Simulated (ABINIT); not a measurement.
# MoSe2 (P6_3/mmc): changed settings of a GW run in ABINIT

A base run on MoSe2 (P6_3/mmc), then changed inputs.

Calculated with ABINIT 10.8.3; PBE and many-body steps on it, plane waves.

The database entry behind the starting cell has ideal inner coordinates that were not refined, so it need not match the best structure at ambient conditions.

## Step 1: Starting point

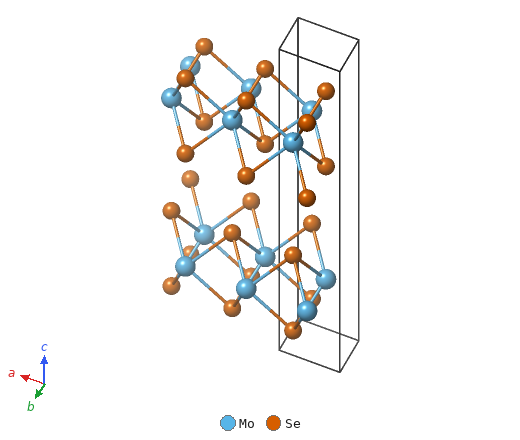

Start, viewed from a free direction; molybdenum blue, selenium orange. 3×2×1 cells are drawn.

The cell and positions come from the Crystallography Open Database and are kept as given unless a step says otherwise.

## Step 2: Screening, 3×3×1 mesh, 213 bands, screening to 152.4 eV

This step: ABINIT 10.8.3; RPA screening on PBE, plane waves, norm-conserving pseudopotentials.

The RPA dielectric matrix is built and inverted for each q.

The input, run.abi:

```
acell 3*1.0 Angstrom
rprim 
  3.287999999975 0.000000000006 0.000000000000
  -1.643999999993 2.847491527619 0.000000000000
  0.000000000000 0.000000000000 12.900000000000
ntypat 2
znucl 42 34
natom 6
typat 1 1 2 2 2 2
xred 
  0.333333333333 0.666666666667 0.250000000000
  0.666666666667 0.333333333333 0.750000000000
  0.333333333333 0.666666666667 0.625000000000
  0.666666666667 0.333333333333 0.125000000000
  0.333333333333 0.666666666667 0.875000000000
  0.666666666667 0.333333333333 0.375000000000
pp_dirpath "pseudos"
pseudos "Mo.upf, Se.upf"
ecut 39
ngkpt 3 3 1
nshiftk 1
shiftk 0 0 0
kptopt 1
chksymbreak 0
istwfk *1
occopt 1
irdwfk 1
optdriver 3
nband 213
ecuteps 5.6
inclvkb 2
awtr 1
symchi 1
indata_prefix "in"
outdata_prefix "out"
tmpdata_prefix "tmp"
```

Command:

```sh
OMP_NUM_THREADS=1 mpirun -n 8 abinit run.abi > log
```

What it wrote:

```text
.Version 10.8.3 of ABINIT. v10.8.2 released Aug 2026.

 Symmetries : space group P6_3/m m c (#194); Bravais hP (primitive hexag.)
[... echo of the input left out ...]
== DATASET  1 ==================================================================
-   mpi_nproc: 8, omp_nthreads: 1 (-1 if OMP is not activated)

--- !DatasetInfo
iteration_state: {dtset: 1, }
dimensions: {natom: 6, nkpt: 3, mband: 213, nsppol: 1, nspinor: 1, nspden: 1, mpw: 9531, }
cutoff_energies: {ecut:  39.0, pawecutdg:  -1.0, }
electrons: {nelect:   9.20000000E+01, charge:   0.00000000E+00, occopt:   1.00000000E+00, tsmear:   1.00000000E-02, }

 SCREENING: Calculation of the susceptibility and dielectric matrices

 Based on a program developped by R.W. Godby, V. Olevano, G. Onida, and L. Reining.
 Incorporated in ABINIT by V. Olevano, G.-M. Rignanese, and M. Torrent.
.Using double precision arithmetic ; gwpc =  8

[... cell and pseudopotentials left out ...]
--------------------------------------------------------------------------------

 ==== K-mesh for the wavefunctions ====
 Number of points in the irreducible wedge :     3
[... list of points left out ...]
 Together with 24 symmetry operations and time-reversal symmetry
 yields     9 points in the full Brillouin Zone.

 ==== Q-mesh for the screening function ====
 Number of points in the irreducible wedge :     3
[... list of points left out ...]
 Together with 24 symmetry operations and time-reversal symmetry
 yields     9 points in the full Brillouin Zone.

 setmesh: FFT mesh size selected  =    24x   24x   96
          total number of points  =        55296

 vcoul_init : cutoff-mode = AUXILIARY_FUNCTION
 q-points for optical limit:   1
     1)      0.000010    0.000020    0.000030

- screening: taking advantage of time-reversal symmetry
- Maximum band index for partially occupied states nbvw = 46
- Remaining bands to be divided among processors   nbcw = 167
- Number of bands treated by each node ~20

 Number of electrons calculated from density =   92.0000; Expected =   92.0000
 average of density, n =  0.112877
 r_s =    1.2836
 omega_plasma =   32.4085 [eV]

 calculating chi0 at frequencies [eV] :
  1    0.000000E+00    0.000000E+00
  2    0.000000E+00    3.240852E+01

--------------------------------------------------------------------------------
  q-point number  1        q = ( 0.000000, 0.000000, 0.000000) [r.l.u.]
--------------------------------------------------------------------------------
[... chi0 elements left out ...]
 For q-point:  0.000010 0.000020 0.000030
  dielectric constant =  18.5767
  dielectric constant without local fields =  21.0246

  Average fulfillment of the sum rule on Im[epsilon] for q-point    1 :     62.59  [%]
[... wings left out ...]
  q-point number  2        q = ( 0.333333, 0.000000, 0.000000) [r.l.u.]
--------------------------------------------------------------------------------
[... chi0 elements left out ...]
  Average fulfillment of the sum rule on Im[epsilon] for q-point    2 :     59.60  [%]

 [... 1 further q-points ...]
```

It took 42 s on 8 MPI ranks of Arm Neoverse V2, shared host; peak memory 2.7 GiB; 5.6 min of CPU time.

This step gave:

```
ε∞ with local fields, on this mesh, along the program's q direction : 18.58
the same without local fields                                       : 21.02
plasma frequency                                                    : 32.41 eV
plane waves in the screening matrix                                 : 523
```

Local fields lower ε∞ by 12 %. On a Γ-centred mesh this coarse the value itself is usually too large, while a short band sum pulls it down.

## Step 3: Base

The self-energy is evaluated for the states that the input lists, and the levels follow from it, in one-shot runs by the linearised quasiparticle equation.

This step: G0W0 on PBE, plane waves, norm-conserving pseudopotentials.

Changes to run.abi since step 2:

```diff
@@ -27,8 +27,17 @@
 irdwfk 1
-optdriver 3
+optdriver 4
 nband 213
+gwcalctyp 0
+ecutsigx 39
+symsigma 1
+nkptgw 2
+kptgw 
+  0.0000000000 0.0000000000 0.0000000000
+  0.3333333333 0.3333333333 0.0000000000
+bdgw 
+  45 48
+  45 48
 ecuteps 5.6
-inclvkb 2
-awtr 1
-symchi 1
+irdscr 1
+ppmodel 1
 indata_prefix "in"
```

What it wrote:

```text
.Version 10.8.3 of ABINIT. v10.8.2 released Aug 2026.

 Symmetries : space group P6_3/m m c (#194); Bravais hP (primitive hexag.)
[... echo of the input left out ...]
== DATASET  1 ==================================================================
-   mpi_nproc: 8, omp_nthreads: 1 (-1 if OMP is not activated)

--- !DatasetInfo
iteration_state: {dtset: 1, }
dimensions: {natom: 6, nkpt: 3, mband: 213, nsppol: 1, nspinor: 1, nspden: 1, mpw: 9531, }
cutoff_energies: {ecut:  39.0, pawecutdg:  -1.0, }
electrons: {nelect:   9.20000000E+01, charge:   0.00000000E+00, occopt:   1.00000000E+00, tsmear:   1.00000000E-02, }

 SIGMA: Calculation of the GW corrections

 Based on a program developped by R.W. Godby, V. Olevano, G. Onida, and L. Reining.
 Incorporated in ABINIT by V. Olevano, G.-M. Rignanese, and M. Torrent.
.Using double precision arithmetic ; gwpc =  8

[... cell and pseudopotentials left out ...]
--------------------------------------------------------------------------------

 ==== K-mesh for the wavefunctions ====
 Number of points in the irreducible wedge :     3
[... list of points left out ...]
 Together with 24 symmetry operations and time-reversal symmetry
 yields     9 points in the full Brillouin Zone.

 ==== Q-mesh for screening function ====
 Number of points in the irreducible wedge :     3
[... list of points left out ...]
 Together with 24 symmetry operations and time-reversal symmetry
 yields     9 points in the full Brillouin Zone.

 vcoul_init : cutoff-mode = AUXILIARY_FUNCTION
 q-points for optical limit:   1
     1)      0.000010    0.000020    0.000030
 setmesh: FFT mesh size selected  =    32x   32x  144
          total number of points  =       147456

 Number of electrons calculated from density =   92.0000; Expected =   92.0000
 average of density, n =  0.112877
 r_s =    1.2836
 omega_plasma =   32.4085 [eV]

 === KS Band Gaps ===
  >>>> For spin  1
   Minimum direct gap =   1.3759 [eV], located at k-point      :   0.3333  0.3333  0.0000
   Fundamental gap    =   0.8834 [eV], Top of valence bands at :   0.0000  0.0000  0.0000
                                       Bottom of conduction at :   0.3333  0.3333  0.0000
 SIGMA fundamental parameters:
 PLASMON POLE MODEL  1
 number of plane-waves for SigmaX                 9531
 number of plane-waves for SigmaC and W            523
 number of plane-waves for wavefunctions          9531
 number of bands                                   213
 number of independent spin polarizations            1
 number of spinorial components                      1
 number of k-points in IBZ                           3
 number of q-points in IBZ                           3
 number of symmetry operations                      24
 number of k-points in BZ                            9
 number of q-points in BZ                            9
 number of frequencies for dSigma/dE                 9
 frequency step for dSigma/dE [eV]                0.25
 number of omega for Sigma on real axis              0
 max omega for Sigma on real axis  [eV]           0.00
 zcut for avoiding poles [eV]                     0.10

 EPSILON^-1 parameters (SCR file):
 dimension of the eps^-1 matrix on file            523
 dimension of the eps^-1 matrix used               523
 number of plane-waves for wavefunctions          9531
 number of bands                                   213
 number of q-points in IBZ                           3
 number of frequencies                               2
 number of real frequencies                          1
 number of imag frequencies                          1

 matrix elements of self-energy operator (all in [eV])

 Perturbative Calculation

--- !SelfEnergy_ee
iteration_state: {dtset: 1, }
kpoint     : [   0.000,    0.000,    0.000, ]
spin       : 1
KS_gap     :    2.404
QP_gap     :    2.526
Delta_QP_KS:    0.122
data: !SigmaeeData |
     Band     E0 <VxcDFT>   SigX SigC(E0)      Z dSigC/dE  Sig(E)    E-E0       E
       45   7.224 -14.273 -17.960   2.371   0.797  -0.254 -15.322  -1.049   6.175
       46   8.099 -16.731 -17.948   1.093   0.782  -0.280 -16.828  -0.097   8.002
       47  10.503 -15.998 -12.335  -3.631   0.791  -0.264 -15.973   0.025  10.528
       48  10.503 -15.998 -12.335  -3.631   0.791  -0.264 -15.973   0.025  10.528

--- !SelfEnergy_ee
iteration_state: {dtset: 1, }
kpoint     : [   0.333,    0.333,    0.000, ]
spin       : 1
KS_gap     :    1.376
QP_gap     :    2.042
Delta_QP_KS:    0.666
data: !SigmaeeData |
     Band     E0 <VxcDFT>   SigX SigC(E0)      Z dSigC/dE  Sig(E)    E-E0       E
       45   7.434 -16.193 -17.607   1.388   0.780  -0.282 -16.214  -0.020   7.413
       46   7.606 -16.671 -18.081   1.393   0.779  -0.283 -16.684  -0.013   7.594
       47   8.982 -17.492 -12.803  -3.847   0.775  -0.290 -16.839   0.653   9.636
       48   8.982 -17.492 -12.803  -3.847   0.775  -0.290 -16.839   0.653   9.636

== END DATASET(S) ==============================================================
================================================================================

 -outvars: echo values of variables after computation  --------
           etotal      0.0000000000E+00
            nband         213
             nkpt           3
          spgroup         194
 [... the other variables as echoed above ...]

 Calculation completed.
```

Run time: 13 s. Hardware: 8 MPI ranks; peak memory 2 GiB; 1.7 min of CPU time.

Numbers from this step:

```yaml
g0w0_gap_on_the_points_computed: 1.634 eV
starting_gap_on_the_mesh: 0.8833 eV
k_of_the_valence_top: 0, 0, 0
k_of_the_conduction_bottom: 0.3333, 0.3333, 0
z_at_the_valence_top: 0.782
z_at_the_conduction_bottom: 0.775
least_direct_g0w0_gap_on_the_computed_points: 2.042 eV
```

The gap on the mesh goes from 0.88 eV to 1.63 eV, a correction of +0.75 eV.

## Step 4: Coulomb singularity

Changes to run.abi since step 3:

```diff
@@ -42,2 +42,3 @@
 ppmodel 1
+gw_icutcoul 3
 indata_prefix "in"
```

What it wrote:

```text
.Version 10.8.3 of ABINIT. v10.8.2 released Aug 2026.

 Symmetries : space group P6_3/m m c (#194); Bravais hP (primitive hexag.)
[... echo of the input left out ...]
== DATASET  1 ==================================================================
-   mpi_nproc: 8, omp_nthreads: 1 (-1 if OMP is not activated)

--- !DatasetInfo
iteration_state: {dtset: 1, }
dimensions: {natom: 6, nkpt: 3, mband: 213, nsppol: 1, nspinor: 1, nspden: 1, mpw: 9531, }
cutoff_energies: {ecut:  39.0, pawecutdg:  -1.0, }
electrons: {nelect:   9.20000000E+01, charge:   0.00000000E+00, occopt:   1.00000000E+00, tsmear:   1.00000000E-02, }

 SIGMA: Calculation of the GW corrections

 Based on a program developped by R.W. Godby, V. Olevano, G. Onida, and L. Reining.
 Incorporated in ABINIT by V. Olevano, G.-M. Rignanese, and M. Torrent.
.Using double precision arithmetic ; gwpc =  8

[... cell and pseudopotentials left out ...]
--------------------------------------------------------------------------------

 ==== K-mesh for the wavefunctions ====
 Number of points in the irreducible wedge :     3
[... list of points left out ...]
 Together with 24 symmetry operations and time-reversal symmetry
 yields     9 points in the full Brillouin Zone.

 ==== Q-mesh for screening function ====
 Number of points in the irreducible wedge :     3
[... list of points left out ...]
 Together with 24 symmetry operations and time-reversal symmetry
 yields     9 points in the full Brillouin Zone.

 vcoul_init : cutoff-mode = CRYSTAL
 q-points for optical limit:   1
     1)      0.000010    0.000020    0.000030
 setmesh: FFT mesh size selected  =    32x   32x  144
          total number of points  =       147456

 Number of electrons calculated from density =   92.0000; Expected =   92.0000
[...]
number of omega for Sigma on real axis              0
 max omega for Sigma on real axis  [eV]           0.00
 zcut for avoiding poles [eV]                     0.10

 EPSILON^-1 parameters (SCR file):
 dimension of the eps^-1 matrix on file            523
 dimension of the eps^-1 matrix used               523
 number of plane-waves for wavefunctions          9531
 number of bands                                   213
 number of q-points in IBZ                           3
 number of frequencies                               2
 number of real frequencies                          1
 number of imag frequencies                          1

 matrix elements of self-energy operator (all in [eV])

 Perturbative Calculation

--- !SelfEnergy_ee
iteration_state: {dtset: 1, }
kpoint     : [   0.000,    0.000,    0.000, ]
spin       : 1
KS_gap     :    2.404
QP_gap     :    2.506
Delta_QP_KS:    0.102
data: !SigmaeeData |
     Band     E0 <VxcDFT>   SigX SigC(E0)      Z dSigC/dE  Sig(E)    E-E0       E
       45   7.224 -14.273 -17.406   2.109   0.805  -0.242 -15.098  -0.825   6.400
       46   8.099 -16.731 -17.394   0.831   0.789  -0.267 -16.598   0.133   8.232
       47  10.503 -15.998 -12.335  -3.368   0.799  -0.252 -15.763   0.235  10.738
[...]
--- !SelfEnergy_ee
iteration_state: {dtset: 1, }
kpoint     : [   0.333,    0.333,    0.000, ]
spin       : 1
KS_gap     :    1.376
QP_gap     :    2.024
Delta_QP_KS:    0.648
data: !SigmaeeData |
     Band     E0 <VxcDFT>   SigX SigC(E0)      Z dSigC/dE  Sig(E)    E-E0       E
[...]
47   8.982 -17.492 -12.803  -3.584   0.783  -0.278 -16.628   0.865   9.847
       48   8.982 -17.492 -12.803  -3.584   0.783  -0.278 -16.628   0.865   9.847

== END DATASET(S) ==============================================================
================================================================================

 -outvars: echo values of variables after computation  --------
           etotal      0.0000000000E+00
            nband         213
             nkpt           3
          spgroup         194
 [... the other variables as echoed above ...]

 Calculation completed.
```

Run time: 13 s. Hardware: 8 MPI ranks; peak memory 2 GiB; 1.7 min of CPU time.

Numbers from this step:

* G0W0 gap on the points computed: 1.615 eV
* starting gap on the mesh: 0.8833 eV
* k of the valence top: 0, 0, 0
* k of the conduction bottom: 0.3333, 0.3333, 0
* Z at the valence top: 0.789
* Z at the conduction bottom: 0.783
* least direct G0W0 gap on the computed points: 2.023 eV

Against G0W0 in ABINIT (3×3×1 mesh, 213 bands, screening to 152.4 eV, Godby-Needs plasmon pole), the gap moves by −0.019 eV.

## Step 5: The runs together

Times are wall times on 8 MPI ranks of Arm Neoverse V2, shared host, good to a factor of about two. A run's time includes the screening step that it read.

```tsv
run	mesh	bands	screening cutoff (eV)	DFT gap (eV)	gap on the mesh (eV)	direct (eV)	ε∞ used	time
base	3×3×1	213	152.4	0.883	1.634	2.042	18.58	55 s
Coulomb singularity	3×3×1	213	152.4	0.883	1.615	2.023	18.58	55 s
```

## Step 6: Results

| Item | Value |
| --- | --- |
| base | 1.634 eV |
| Coulomb singularity | 1.615 eV |
| known limits | not at the basis limit; exchange with frozen shells missing; no spin-orbit coupling; coarse k mesh |

Coulomb singularity: −0.019 eV against base (keys changed: gw_icutcoul). Bands and cutoff are finite, so the gap is not at the basis limit. The miss can reach some tenths of an eV and take either sign; the mesh is an error of its own. In the G0W0 runs levels were corrected at 2 k points alone, so a gap called «on the mesh» is the least over those, and an edge elsewhere would be missed. The 3×3×1 mesh is coarse for this cell, which bears on the long-range parts of exchange and screening. The norm-conserving file of at least one element keeps a d shell over frozen s and p shells of the same row. Exchange with those shells is missing from the self-energy, an error of 0.3 to 0.9 eV in cases checked, whose sign depends on which edge lies on those atoms. The many-body steps are scalar-relativistic: spin-orbit coupling is not in them.

[Paths, hosts, dates, memory and timing lines, banners, echoed tables and standing remarks are left out of the program output.]

[Logs are printed without paths, hosts, clocks, repeated set-up lines and the standing remarks that a program may print on its own settings, such as how far it seeks lower states.]

[Runs of the session that timed out or met a known fault of the program may be left out.]

[Hosts, paths, dates, database ids (printed as entryN), source tags and the programs' standing remarks are cut or masked in the printed files.]

[G0W0 gaps are taken among the corrected bands and points alone; a level outside them can change the order at an edge.]

[Where the unnamed code stands beside ABINIT at settings called matched, ABINIT's density can come from a denser mesh and the files from another edition; pairs whose starting gaps differed by over 0.03 eV were left out, so agreement reads better than it is.]
